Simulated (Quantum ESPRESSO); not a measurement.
**Easy axis of MnPd with Quantum ESPRESSO**

Aim: the energy of MnPd with its moments along several crystal axes.

Main program and level: Quantum ESPRESSO 7.5; PBE; plane waves with PseudoDojo 0.4.1 SR PBE standard potentials, then spin–orbit coupling on the fully relativistic files of the same set.

In doubt: a PseudoDojo file used here is known to give poor structures and forces, which bears on pressures, cells, forces and phonons.

### Step 1. Starting point

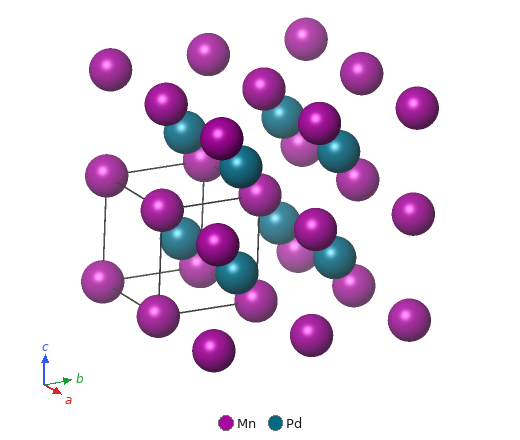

The starting structure, seen slightly off an axis (manganese purple, palladium blue). 2×2×2 cells are drawn. Some periodic images of atoms are drawn too.

The cell comes from Materials Project 2023-11-01, a database of computed structures, and need not be the stable phase.

### Step 2. Collinear run on scalar-relativistic files

Input file pw.in:

```
&CONTROL
  calculation = 'scf'
  prefix = 'pwscf'
  outdir = './tmp'
  pseudo_dir = './pseudo'
  disk_io = 'low'
/
&SYSTEM
  ibrav = 0
  celldm(1) = 8
  nat = 2
  ntyp = 2
  ecutwfc = 72
  nbnd = 25
  occupations = 'smearing'
  smearing = 'fd'
  degauss = 0.00734986
  nspin = 2
  starting_magnetization(1) = 0.2333
  starting_magnetization(2) = 0
/
&ELECTRONS
  conv_thr = 4d-11
  electron_maxstep = 150
  mixing_beta = 0.3
/
ATOMIC_SPECIES
Mn     54.9380 Mn.upf
Pd    106.4200 Pd.upf
CELL_PARAMETERS alat
   0.7346605768162    0.0000000000000    0.0000000000000
   0.0000000000000    0.7346605768162    0.0000000000000
   0.0000000000000    0.0000000000000    0.7346605768162
ATOMIC_POSITIONS crystal
Mn      0.0000000000    0.0000000000    0.0000000000
Pd      0.5000000000    0.5000000000    0.5000000000
K_POINTS automatic
10 10 10 0 0 0
```

On the command line:

```
OMP_NUM_THREADS=1 mpirun -n 4 pw.x -nk 4 -in pw.in > pw.out
```

Numbers of over 12 decimals in the logs are rounded to 6 here.

Output:

```text
Program PWSCF v.7.5 starts

     Message from routine setup:
     using ibrav=0 with symmetry is DISCOURAGED, use correct ibrav instead

     K-points division:     npool     =       4
     Subspace diagonalization in iterative solution of the eigenvalue problem:

     G-vector sticks info
     --------------------
     sticks:   dense  smooth     PW     G-vecs:    dense   smooth      PW
     Sum         793     793    241                16831    16831    2897

     Using Slab Decomposition

     bravais-lattice index     =            0
     lattice parameter (alat)  =       8.0000  a.u.
     unit-cell volume          =     203.0160 (a.u.)^3
     number of atoms/cell      =            2
     number of atomic types    =            2
     number of electrons       =        33.00
     number of Kohn-Sham states=           25
     kinetic-energy cutoff     =      72.0000  Ry
     charge density cutoff     =     288.0000  Ry
     scf convergence threshold =      4.0E-11
     mixing beta               =       0.3000
     number of iterations used =            8  plain     mixing
     Exchange-correlation= PBE
                           (   1   4   3   4   0   0   0)

     celldm(1)=   8.000000  celldm(2)=   0.000000  celldm(3)=   0.000000
     celldm(4)=   0.000000  celldm(5)=   0.000000  celldm(6)=   0.000000

     crystal axes: (cart. coord. in units of alat)
               a(1) = (   0.734661   0.000000   0.000000 )
               a(2) = (   0.000000   0.734661   0.000000 )
               a(3) = (   0.000000   0.000000   0.734661 )

     reciprocal axes: (cart. coord. in units 2 pi/alat)
               b(1) = (  1.361173  0.000000  0.000000 )
               b(2) = (  0.000000  1.361173  0.000000 )
               b(3) = (  0.000000  0.000000  1.361173 )

     PseudoPot. # 1 for Mn read from file:
     Mn.upf
     Pseudo is Norm-conserving + core correction, Zval = 15.0
     Generated using ONCVPSP code by D. R. Hamann
     Using radial grid of 1464 points,  6 beta functions with:
                l(1) =   0
                l(2) =   0
                l(3) =   1
                l(4) =   1
                l(5) =   2
                l(6) =   2

     PseudoPot. # 2 for Pd read from file:
     Pd.upf
     Pseudo is Norm-conserving + core correction, Zval = 18.0
     Generated using ONCVPSP code by D. R. Hamann
     Using radial grid of 1252 points,  6 beta functions with:
                l(1) =   0
                l(2) =   0
                l(3) =   1
                l(4) =   1
                l(5) =   2
                l(6) =   2

     atomic species   valence    mass     pseudopotential
     Mn               15.00    54.93800     Mn( 1.00)
     Pd               18.00   106.42000     Pd( 1.00)

     Starting magnetic structure
     atomic species   magnetization
     Mn              0.233
     Pd              0.000

     48 Sym. Ops., with inversion, found

   Cartesian axes

     site n.     atom                  positions (alat units)
         1        Mn     tau(   1) = (   0.0000000   0.0000000   0.0000000  )
         2        Pd     tau(   2) = (   0.3673303   0.3673303   0.3673303  )

     number of k points=    56  Fermi-Dirac smearing, width (Ry)=  0.0073
                       cart. coord. in units 2pi/alat
        k(    1) = (   0.0000000   0.0000000   0.0000000), wk =   0.0010000
        k(    2) = (   0.0000000   0.0000000   0.1361173), wk =   0.0060000
        k(    3) = (   0.0000000   0.0000000   0.2722346), wk =   0.0060000
        k(    4) = (   0.0000000   0.0000000   0.4083518), wk =   0.0060000
        k(    5) = (   0.0000000   0.0000000   0.5444691), wk =   0.0060000
        [... 51 further k-points ...]

     Dense  grid:    16831 G-vectors     FFT dimensions: (  32,  32,  32)

     Generating pointlists ...
     new r_m :   0.2624 (alat units)  2.0996 (a.u.) for type    1
     new r_m :   0.2624 (alat units)  2.0996 (a.u.) for type    2

     Initial potential from superposition of free atoms

     starting charge      32.9993, renormalised to      33.0000
     Starting wfcs are   19 randomized atomic wfcs +    6 random wfcs

     Self-consistent Calculation

     iteration #  1     ecut=    72.00 Ry     beta= 0.30
     Davidson diagonalization with overlap
     ethr =  1.00E-02,  avg # of iterations =  4.0

     total energy              =    -485.66339969 Ry
     estimated scf accuracy    <       7.66027634 Ry

     total magnetization       =     2.00 Bohr mag/cell
     absolute magnetization    =     2.01 Bohr mag/cell

     iteration #  2     ecut=    72.00 Ry     beta= 0.30
     Davidson diagonalization with overlap
     ethr =  1.00E-02,  avg # of iterations =  2.1

     total energy              =    -488.33322761 Ry
     estimated scf accuracy    <      11.81491121 Ry

     total magnetization       =     1.21 Bohr mag/cell
     absolute magnetization    =     1.23 Bohr mag/cell

     iteration #  3     ecut=    72.00 Ry     beta= 0.30
     Davidson diagonalization with overlap
     ethr =  1.00E-02,  avg # of iterations =  2.0

     total energy              =    -488.66639929 Ry
     estimated scf accuracy    <       1.50539283 Ry

     total magnetization       =     3.34 Bohr mag/cell
     absolute magnetization    =     3.35 Bohr mag/cell

     [... further iterations left out ...]

     iteration # 15     ecut=    72.00 Ry     beta= 0.30
     Davidson diagonalization with overlap
     ethr =  1.15E-10,  avg # of iterations =  1.2

     total energy              =    -488.83495148 Ry
     estimated scf accuracy    <          4.4E-09 Ry

     total magnetization       =     4.47 Bohr mag/cell
     absolute magnetization    =     4.55 Bohr mag/cell

     iteration # 16     ecut=    72.00 Ry     beta= 0.30
     Davidson diagonalization with overlap
     ethr =  1.34E-11,  avg # of iterations =  2.0

     total energy              =    -488.83495148 Ry
     estimated scf accuracy    <          3.6E-10 Ry

     total magnetization       =     4.47 Bohr mag/cell
     absolute magnetization    =     4.55 Bohr mag/cell

     iteration # 17     ecut=    72.00 Ry     beta= 0.30
     Davidson diagonalization with overlap
     ethr =  1.11E-12,  avg # of iterations =  2.0

     total energy              =    -488.83495148 Ry
     estimated scf accuracy    <          1.7E-10 Ry

     total magnetization       =     4.47 Bohr mag/cell
     absolute magnetization    =     4.55 Bohr mag/cell

     iteration # 18     ecut=    72.00 Ry     beta= 0.30
     Davidson diagonalization with overlap
     ethr =  5.03E-13,  avg # of iterations =  2.0

     Magnetic moment per site  (integrated on atomic sphere of radius R)
     atom   1 (R=0.262)  charge= 13.4905  magn=  3.9790
     atom   2 (R=0.262)  charge= 16.3362  magn=  0.3603

     End of self-consistent calculation

     Number of k-points >= 100: set verbosity='high' to print the bands.

     the Fermi energy is    17.3000 ev

!    total energy              =    -488.83495148 Ry
     estimated scf accuracy    <          4.1E-12 Ry
     smearing contrib. (-TS)   =      -0.00211958 Ry
     internal energy E=F+TS    =    -488.83283191 Ry

     The total energy is F=E-TS. E is the sum of the following terms:
     one-electron contribution =    -180.17088615 Ry
     hartree contribution      =     109.11289225 Ry
     xc contribution           =     -79.06030049 Ry
     ewald contribution        =    -338.71453752 Ry

     total magnetization       =     4.47 Bohr mag/cell
     absolute magnetization    =     4.55 Bohr mag/cell

     convergence has been achieved in  18 iterations

=------------------------------------------------------------------------------=
   JOB DONE.
=------------------------------------------------------------------------------=
```

Elapsed: 19 s, on 4 MPI ranks of Arm Neoverse V2, shared host; peak memory 0.32 GiB.

Spin moment in the atom's sphere by atom:

```tsv
atom	spin moment in the atom's sphere (μB)
Mn1	3.98
Pd2	0.36
```

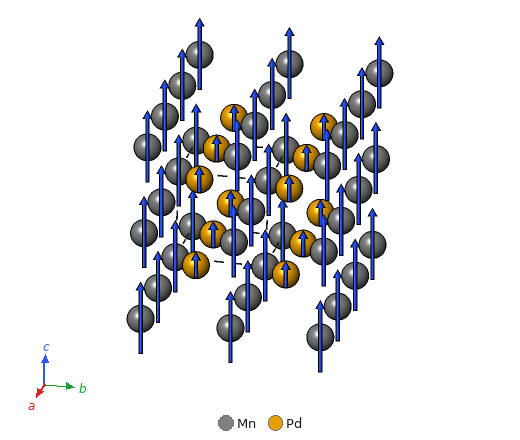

Spin moment in the atom's sphere as arrows, the longest 3.98 μB. Up and down stand for the sign. Arrows give size and sign along the axis of quantisation, drawn up and down the page. Each arrow also spans its atom, so small moments look longer than they are. 3×2×2 cells are drawn. Some periodic images of atoms are drawn too.

This step gave:

```
smearing term TS       : 0.02884 eV
magnetization          : 4.468 μB
absolute magnetization : 4.547 μB
final state            : ferromagnetic
```

### Step 3. One pass along [001] on 7×7×7

Each pass runs in a folder of its own that holds a copy of a collinear save from that input. The collinear spin density is turned to the axis, and its potential is diagonalised once with spin–orbit coupling on fully relativistic PseudoDojo files; the sums over occupied states, with the smearing term, are then compared.

Input file pass.in:

```
&CONTROL
  calculation = 'nscf'
  prefix = 'pwscf'
  outdir = './tmp'
  pseudo_dir = './pseudo_fr'
  disk_io = 'low'
/
&SYSTEM
  ibrav = 0
  celldm(1) = 8
  nat = 2
  ntyp = 2
  ecutwfc = 72
  nbnd = 48
  occupations = 'smearing'
  smearing = 'fd'
  degauss = 0.00734986
  noncolin = .true.
  lspinorb = .true.
  lforcet = .true.
  starting_magnetization(1) = 0.2333
  angle1(1) = 0
  angle2(1) = 0
  starting_magnetization(2) = 0
  angle1(2) = 0
  angle2(2) = 0
/
&ELECTRONS
  conv_thr = 4d-11
  electron_maxstep = 150
  mixing_beta = 0.3
  startingpot = 'file'
  startingwfc = 'random'
  diago_thr_init = 1d-09
  diago_full_acc = .true.
/
ATOMIC_SPECIES
Mn     54.9380 Mn.upf
Pd    106.4200 Pd.upf
CELL_PARAMETERS alat
   0.7346605768162    0.0000000000000    0.0000000000000
   0.0000000000000    0.7346605768162    0.0000000000000
   0.0000000000000    0.0000000000000    0.7346605768162
ATOMIC_POSITIONS crystal
Mn      0.0000000000    0.0000000000    0.0000000000
Pd      0.5000000000    0.5000000000    0.5000000000
K_POINTS automatic
7 7 7 0 0 0
```

On the command line:

```
OMP_NUM_THREADS=1 mpirun -n 4 pw.x -nk 4 -in pass.in > pass.out
```

Output:

```text
[banner, memory and clock lines left out]
Program PWSCF v.7.5 starts

     Fixed quantization axis for GGA:     0.000000    0.000000    1.000000
     Message from routine setup:
     using ibrav=0 with symmetry is DISCOURAGED, use correct ibrav instead

     bravais-lattice index     =            0
     lattice parameter (alat)  =       8.0000  a.u.
     unit-cell volume          =     203.0160 (a.u.)^3
     number of atoms/cell      =            2
     number of atomic types    =            2
     number of electrons       =        33.00
     number of Kohn-Sham states=           48
     kinetic-energy cutoff     =      72.0000  Ry
     charge density cutoff     =     288.0000  Ry
     Exchange-correlation= PBE
                           (   1   4   3   4   0   0   0)
     Noncollinear calculation with spin-orbit

     [... lines left out ...]
     PseudoPot. # 1 for Mn read from file:
     Mn.upf
     Pseudo is Norm-conserving + core correction, Zval = 15.0

     PseudoPot. # 2 for Pd read from file:
     Pd.upf
     Pseudo is Norm-conserving + core correction, Zval = 18.0

     atomic species   valence    mass     pseudopotential
     Mn               15.00    54.93800     Mn( 1.00)
     Pd               18.00   106.42000     Pd( 1.00)

     16 Sym. Ops., with inversion, found

   Cartesian axes

     site n.     atom                  positions (alat units)
         1        Mn     tau(   1) = (   0.0000000   0.0000000   0.0000000  )
         2        Pd     tau(   2) = (   0.3673303   0.3673303   0.3673303  )

     number of k points=    40  Fermi-Dirac smearing, width (Ry)=  0.0073

     Dense  grid:    16831 G-vectors     FFT dimensions: (  32,  32,  32)

     Generating pointlists ...
     new r_m :   0.2624 (alat units)  2.0996 (a.u.) for type    1
     new r_m :   0.2624 (alat units)  2.0996 (a.u.) for type    2
     Message from routine read_rhog:
     some spin components not found

 -----------
Spin angles Theta, Phi (degree) =   0.0000  0.0000
 -----------

     The potential is recalculated from file :
     [... lines left out ...]
     Starting wfcs are random

     Band Structure Calculation
     Davidson diagonalization with overlap

     ethr =  1.00E-09,  avg # of iterations = 29.6

     End of band structure calculation

------
 eband, Ef (eV) =   -399.779537        17.423948
------
     [... lines left out ...]
     the Fermi energy is    17.4239 ev
     (compare with:    17.3000 eV, computed in scf)
```

Wall time 16 s (4 MPI ranks); peak memory 0.37 GiB.

### Step 4. One pass along [111] on 7×7×7

Edit pass.in of step 3 so:

```diff
@@ -21,7 +21,7 @@
   starting_magnetization(1) = 0.2333
-  angle1(1) = 0
-  angle2(1) = 0
+  angle1(1) = 54.7356
+  angle2(1) = 45
   starting_magnetization(2) = 0
-  angle1(2) = 0
-  angle2(2) = 0
+  angle1(2) = 54.7356
+  angle2(2) = 45
 /
```

Output:

```text
     [... lines left out ...]
Program PWSCF v.7.5 starts
     [... lines left out ...]
     number of atoms/cell      =            2
     [... lines left out ...]
     number of electrons       =        33.00
     number of Kohn-Sham states=           48
     kinetic-energy cutoff     =      72.0000  Ry
     charge density cutoff     =     288.0000  Ry
     [... lines left out ...]
     Noncollinear calculation with spin-orbit
     [... lines left out ...]
     12 Sym. Ops., with inversion, found
     [... lines left out ...]
     number of k points=    44  Fermi-Dirac smearing, width (Ry)=  0.0073
     [... lines left out ...]
Spin angles Theta, Phi (degree) =  54.7356 45.0000
     [... lines left out ...]
 eband, Ef (eV) =   -399.779537        17.423949
     [... lines left out ...]
     the Fermi energy is    17.4239 ev
     (compare with:    17.3000 eV, computed in scf)
```

Elapsed: 19 s, on 4 MPI ranks; peak memory 0.39 GiB.

### Step 5. One pass along [110] on 7×7×7

Edit pass.in of step 4 so:

```diff
@@ -21,6 +21,6 @@
   starting_magnetization(1) = 0.2333
-  angle1(1) = 54.7356
+  angle1(1) = 90
   angle2(1) = 45
   starting_magnetization(2) = 0
-  angle1(2) = 54.7356
+  angle1(2) = 90
   angle2(2) = 45
```

Output:

```text
     [... lines left out ...]
Program PWSCF v.7.5 starts
     [... lines left out ...]
     number of atoms/cell      =            2
     [... lines left out ...]
     number of electrons       =        33.00
     number of Kohn-Sham states=           48
     kinetic-energy cutoff     =      72.0000  Ry
     charge density cutoff     =     288.0000  Ry
     [... lines left out ...]
     Noncollinear calculation with spin-orbit
     [... lines left out ...]
      8 Sym. Ops., with inversion, found
     [... lines left out ...]
     number of k points=    64  Fermi-Dirac smearing, width (Ry)=  0.0073
     [... lines left out ...]
Spin angles Theta, Phi (degree) =  90.0000 45.0000
     [... lines left out ...]
 eband, Ef (eV) =   -399.779537        17.423949
     [... lines left out ...]
     the Fermi energy is    17.4239 ev
     (compare with:    17.3000 eV, computed in scf)
```

Elapsed: 26 s, on 4 MPI ranks; peak memory 0.43 GiB.

(Part 1 of 2 ends here.)

[Logs and program files are shortened in this print: banners, set-up blocks, solver, clock and traceback lines can be left out without a mark of their own.]

[Logs are printed without paths, hosts, clocks, repeated set-up lines and the standing remarks that a program may print on its own settings, such as how far it seeks lower states.]

[Hosts, paths, dates, database ids (printed as entryN), source tags and the programs' standing remarks are cut or masked in the printed files.]

[Where a cell is said to come from a database of computed structures, the database is the Materials Project.]
